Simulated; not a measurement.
# CH₆BFSi: single points with varied inputs, part 2 of 2

Gaussian basis; the settings change from run to run. The steps go on from the part before.

**7. BLYP/6-31G***

Options: multiplicity 3, D4 dispersion.

File in.yaml:

```yaml
crystal:
  periodic: [false, false, false]
  atoms:
    - {symbol: F, position_ang: [-1.989608, 1.356300, -0.431592]}
    - {symbol: B, position_ang: [-0.918817, 0.776780, -0.962964]}
    - {symbol: C, position_ang: [0.382203, 0.665981, -0.140620]}
    - {symbol: Si, position_ang: [0.463290, -0.991419, 0.759020]}
    - {symbol: H, position_ang: [-1.048823, 0.328113, -2.069114]}
    - {symbol: H, position_ang: [1.265919, 0.690480, -0.785775]}
    - {symbol: H, position_ang: [0.461432, 1.444516, 0.624445]}
    - {symbol: H, position_ang: [0.395259, -2.112914, -0.214320]}
    - {symbol: H, position_ang: [-0.668844, -1.119599, 1.712620]}
    - {symbol: H, position_ang: [1.741089, -1.089436, 1.511301]}
basis:
  gaussian: {orbitals: "6-31G*"}
magnetization: {spin_polarized: true, initial_magnetization: 2}
hamiltonian: {xc: {name: BLYP}, dispersion: d4}
```

Started as:

```console
dft run in.yaml --threads 2 --pin off --events-out ev --progress --plain --max-ram 4352MiB
```

Output:

```text
Functional definition: BLYP
  name "BLYP"
  cite "Becke, Phys. Rev. A 38, 3098 (1988) doi:10.1103/PhysRevA.38.3098"
  cite "Lee, Yang & Parr, Phys. Rev. B 37, 785 (1988) doi:10.1103/PhysRevB.37.785"
  parameter beta = 0.0042
  parameter a = 0.04918
  parameter b = 0.132
  parameter c = 0.2533
  parameter d = 0.349
  exchange = b88_x(beta = beta)
  correlation = lyp_c(a = a, b = b, c = c, d = d)
910 factors; their error is unknown
mean field evaluation 1: about -12392.1729 eV, gradient 3.7e1 eV
mean field evaluation 2: about -12375.2808 eV, gradient 6.1e1 eV
mean field evaluation 4: about -12398.4809 eV, gradient 1.1e1 eV
mean field evaluation 8: about -12399.1266 eV, gradient 1.4e-1 eV
mean field evaluation 16: about -12399.0507 eV, gradient 7.6e-4 eV
mean field evaluation 32: about -12396.2625 eV, gradient 2.8e0 eV
mean field -12399.05069561 eV, -455.6567086852 hartree, gradient 4.3e-6 eV, S^2 2.002337; 4 other end points of the search recorded, 0 dependent functions left out
reference -12399.05100447 eV, -455.6567200356 hartree; 21, 19 occupied and 55, 57 virtual orbitals, 910 factors
Total energy: -12399.42590579 eV, -455.6704974051 hartree
```

It took 3.3 s on 2 threads of Arm Neoverse V1, shared host.

⟨S²⟩ 2.002.

**8. B3LYP/6-31++G****

Options: charge +1, multiplicity 2, D4 dispersion, relativity set to scalar.

in.yaml, as its differences from that of step 7:

```diff
@@ -14,4 +14,6 @@
 basis:
-  gaussian: {orbitals: "6-31G*"}
-magnetization: {spin_polarized: true, initial_magnetization: 2}
-hamiltonian: {xc: {name: BLYP}, dispersion: d4}
+  gaussian: {orbitals: "6-31++G**"}
+total_charge: 1
+magnetization: {spin_polarized: true, initial_magnetization: 1}
+hamiltonian: {xc: {name: B3LYP}, dispersion: d4, pseudopotentials: {relativity: scalar}}
+output: {forces: true}
```

Same command.

Output, cut to the lines that bear on the results:

```text
Functional definition: B3LYP
  name "B3LYP"
  cite "Stephens, Devlin, Chabalowski & Frisch, J. Phys. Chem. 98, 11623 (1994) doi:10.1021/j100096a001"
  cite "Becke, Phys. Rev. A 38, 3098 (1988) doi:10.1103/PhysRevA.38.3098"
  cite "Lee, Yang & Parr, Phys. Rev. B 37, 785 (1988) doi:10.1103/PhysRevB.37.785"
  cite "Vosko, Wilk & Nusair, Can. J. Phys. 58, 1200 (1980) doi:10.1139/p80-159"
[...]
1018 factors; integrals over basis functions are off by at most 1.2e-3 eV
[...]
mean field -12414.36894727 eV, -456.2196440506 hartree, gradient 7.1e-7 eV, S^2 0.756194; 6 other end points of the search recorded, 0 dependent functions left out
[...]
reference -12414.36926942 eV, -456.2196558893 hartree; 20, 19 occupied and 96, 97 virtual orbitals, 1018 factors
Total energy: -12414.59667771 eV, -456.2280129901 hartree
Relativity: scalar
Atom 0 at    -1.989608     1.356300    -0.431592 Å, force     1.315047    -0.588237    -0.552136 eV/Å
Atom 1 at    -0.918817     0.776780    -0.962964 Å, force    -3.444149     0.649500     0.632898 eV/Å
Atom 2 at     0.382203     0.665981    -0.140620 Å, force     2.751802     0.449712     0.731012 eV/Å
Atom 3 at     0.463290    -0.991419     0.759020 Å, force    -1.860149    -2.152007     0.082899 eV/Å
Atom 4 at    -1.048823     0.328113    -2.069114 Å, force     0.466126    -0.055837    -0.449912 eV/Å
Atom 5 at     1.265919     0.690480    -0.785775 Å, force     0.013027     0.155546    -0.139020 eV/Å
Atom 6 at     0.461432     1.444516     0.624445 Å, force    -0.269518     0.499021    -0.275825 eV/Å
Atom 7 at     0.395259    -2.112914    -0.214320 Å, force     0.142722     0.221973     0.072340 eV/Å
Atom 8 at    -0.668844    -1.119599     1.712620 Å, force     0.185717     0.192503    -0.123499 eV/Å
Atom 9 at     1.741089    -1.089436     1.511301 Å, force     0.699375     0.627826     0.021244 eV/Å
Dipole moment:     0.512212    -0.030408    -0.173250 e Å
```

Wall time 15 s (2 threads of Arm Neoverse V1, shared host); peak memory 0.31 GiB.

Largest force 3.562 eV/Å, ⟨S²⟩ 0.756.

**9. RPBE/6-31++G****

Set apart from the defaults: coordinates scaled by 0.92.

File in.yaml:

```yaml
crystal:
  periodic: [false, false, false]
  atoms:
    - {symbol: F, position_ang: [-1.830440, 1.247796, -0.397065]}
    - {symbol: B, position_ang: [-0.845312, 0.714637, -0.885927]}
    - {symbol: C, position_ang: [0.351627, 0.612702, -0.129370]}
    - {symbol: Si, position_ang: [0.426227, -0.912106, 0.698298]}
    - {symbol: H, position_ang: [-0.964917, 0.301864, -1.903585]}
    - {symbol: H, position_ang: [1.164645, 0.635242, -0.722913]}
    - {symbol: H, position_ang: [0.424517, 1.328954, 0.574490]}
    - {symbol: H, position_ang: [0.363639, -1.943881, -0.197175]}
    - {symbol: H, position_ang: [-0.615336, -1.030031, 1.575610]}
    - {symbol: H, position_ang: [1.601802, -1.002281, 1.390397]}
basis:
  gaussian: {orbitals: "6-31++G**"}
hamiltonian: {xc: {name: RPBE}}
```

Same command.

Output:

```text
Functional definition: RPBE
  name "RPBE"
  cite "Hammer, Hansen & Nørskov, Phys. Rev. B 59, 7413 (1999) doi:10.1103/PhysRevB.59.7413"
  cite "Perdew, Burke & Ernzerhof, Phys. Rev. Lett. 77, 3865 (1996) doi:10.1103/PhysRevLett.77.3865"
  parameter kappa = 0.804
  parameter beta = 0.06672455060314922
  exchange = rpbe_x(kappa = kappa, mu = beta*pi^2/3)
  correlation = pbe_c(beta = beta)
1130 factors; their error is unknown
mean field evaluation 1: about -12391.6481 eV, gradient 7.2e1 eV
mean field evaluation 2: about -12374.4444 eV, gradient 1.0e2 eV
mean field evaluation 4: about -12403.6849 eV, gradient 4.0e0 eV
mean field evaluation 8: about -12403.7231 eV, gradient 2.9e-1 eV
mean field evaluation 16: about -12403.6725 eV, gradient 2.5e-4 eV
mean field -12403.67254613 eV, -455.8265585592 hartree, gradient 6.9e-5 eV, S^2 0.000000; 0 other end points of the search recorded, 0 dependent functions left out
reference -12403.67263436 eV, -455.8265618015 hartree; 20, 20 occupied and 96, 96 virtual orbitals, 1130 factors
Total energy: -12403.67263436 eV, -455.8265618015 hartree
```

Run time: 1.9 s. Hardware: 2 threads of Arm Neoverse V1, shared host.

**10. PBE-QIDH/ANO-RCC-VTZP**

Set apart from the defaults: relativity set to scalar.

File in.yaml:

```yaml
crystal:
  periodic: [false, false, false]
  atoms:
    - {symbol: F, position_ang: [-1.989608, 1.356300, -0.431592]}
    - {symbol: B, position_ang: [-0.918817, 0.776780, -0.962964]}
    - {symbol: C, position_ang: [0.382203, 0.665981, -0.140620]}
    - {symbol: Si, position_ang: [0.463290, -0.991419, 0.759020]}
    - {symbol: H, position_ang: [-1.048823, 0.328113, -2.069114]}
    - {symbol: H, position_ang: [1.265919, 0.690480, -0.785775]}
    - {symbol: H, position_ang: [0.461432, 1.444516, 0.624445]}
    - {symbol: H, position_ang: [0.395259, -2.112914, -0.214320]}
    - {symbol: H, position_ang: [-0.668844, -1.119599, 1.712620]}
    - {symbol: H, position_ang: [1.741089, -1.089436, 1.511301]}
basis:
  gaussian: {orbitals: ANO-RCC-VTZP}
hamiltonian: {xc: {name: PBE-QIDH}, pseudopotentials: {relativity: scalar}}
output: {forces: true}
```

Launched as before.

Output, cut to the lines that bear on the results:

```text
Functional definition: PBE-QIDH
  name "PBE-QIDH"
  cite "Brémond, Sancho-García, Pérez-Jiménez & Adamo, J. Chem. Phys. 141, 031101 (2014) doi:10.1063/1.4890314"
  cite "Perdew, Burke & Ernzerhof, Phys. Rev. Lett. 77, 3865 (1996) doi:10.1103/PhysRevLett.77.3865"
[...]
1204 factors; integrals over basis functions are off by at most 1.0e-3 eV
[...]
mean field -12411.17581796 eV, -456.1022987130 hartree, gradient 7.6e-6 eV, S^2 0.000000; 0 other end points of the search recorded, 0 dependent functions left out
8 core orbitals not correlated: weight in the atoms' cores, before any rotation towards them, 1.000 or more for the frozen orbitals, at most 0.000 for the correlated occupied ones
reference -12411.17583370 eV, -456.1022992915 hartree; 12, 12 occupied and 188, 188 virtual orbitals, 1204 factors
second order -20.01937599 eV of doubles, -0.00000000 eV of singles
[...]
Relativity: scalar
Atom 0 at    -1.989608     1.356300    -0.431592 Å, force     0.190394    -0.104535    -0.086159 eV/Å
Atom 1 at    -0.918817     0.776780    -0.962964 Å, force    -0.134596     0.047207    -0.044226 eV/Å
Atom 2 at     0.382203     0.665981    -0.140620 Å, force     0.098145     0.021713     0.047121 eV/Å
Atom 3 at     0.463290    -0.991419     0.759020 Å, force     0.019061    -0.053060     0.043620 eV/Å
Atom 4 at    -1.048823     0.328113    -2.069114 Å, force     0.018255     0.063431     0.165153 eV/Å
Atom 5 at     1.265919     0.690480    -0.785775 Å, force    -0.154322     0.003363     0.105717 eV/Å
Atom 6 at     0.461432     1.444516     0.624445 Å, force    -0.018086    -0.131006    -0.140042 eV/Å
Atom 7 at     0.395259    -2.112914    -0.214320 Å, force     0.004957     0.119520     0.092779 eV/Å
Atom 8 at    -0.668844    -1.119599     1.712620 Å, force     0.112235     0.018841    -0.100917 eV/Å
Atom 9 at     1.741089    -1.089436     1.511301 Å, force    -0.136043     0.014525    -0.083045 eV/Å
Dipole moment:     0.295230    -0.003590    -0.019460 e Å
```

Run time: 40 s. Hardware: 2 threads of Arm Neoverse V1, shared host; peak memory 0.75 GiB.

Largest force 0.234 eV/Å, dipole 1.42 D.

**11. The runs in one table**

| level | charge | multiplicity | geometry | functions | energy (eV) | time |
| --- | --- | --- | --- | --- | --- | --- |
| LC-wPBE/x2c-TZVPPall | 0 | 1 | relaxed, point charge | 219 | -12423.777 | 3.9 s |
| PBE0/def2-TZVPP | 0 | 1 | relaxed | 219 | -12400.917 | 3.1 s |
| CAM-B3LYP/STO-3G | 0 | 1 | relaxed | 30 | -12252.684 | 0.9 s |
| wB97X/6-31++G** | 0 | 1 | scaled | 116 | -12405.396 | 7 s |
| PBE0-DH/def2-SVP | 1 | 2 | relaxed | 90 | -12380.642 | 8.5 s |
| BLYP/6-31G* | 0 | 3 | relaxed | 76 | -12399.426 | 3.3 s |
| B3LYP/6-31++G** | 1 | 2 | relaxed | 116 | -12414.597 | 15 s |
| RPBE/6-31++G** | 0 | 1 | scaled | 116 | -12403.673 | 1.9 s |
| PBE-QIDH/ANO-RCC-VTZP | 0 | 1 | relaxed | 208 | -12417.849 | 40 s |

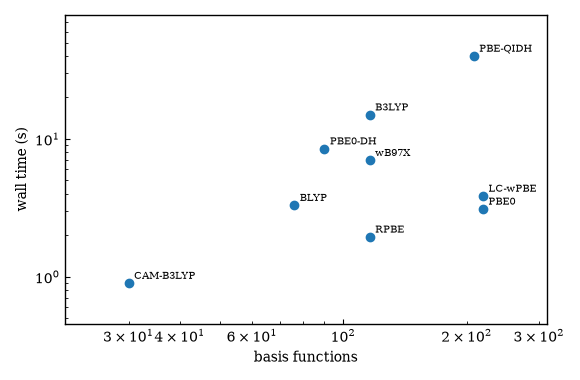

Wall time against the number of basis functions (shared host).

**12. Outcome**

The summary covers parts 1 to 2.

| quantity | value |
| --- | --- |
| runs | 9 |
| quickest | CAM-B3LYP/STO-3G, 0.9 s |
| slowest | PBE-QIDH/ANO-RCC-VTZP, 40 s |
| spread of total energies, same state and geometry | 165.2 eV |
| dipole, same state and geometry | 0.59 to 1.42 D |

What this shows: PBE-QIDH/ANO-RCC-VTZP took 44 times as long as CAM-B3LYP/STO-3G. The jobs differ in tasks and options as well as level. The totals spread over 165 eV; they can't be compared across methods or bases. Some of these runs are scalar-relativistic and others not, which shifts the totals of all-electron atoms past neon by eV; core potentials, where a basis has them, take the core out of the total altogether. At the PBE0-D4/def2-TZVP geometry and in the same state, runs without warnings or point charges leave forces up to 1.65 eV/Å (CAM-B3LYP/STO-3G), against 1.9 eV/Å where the atoms were moved.
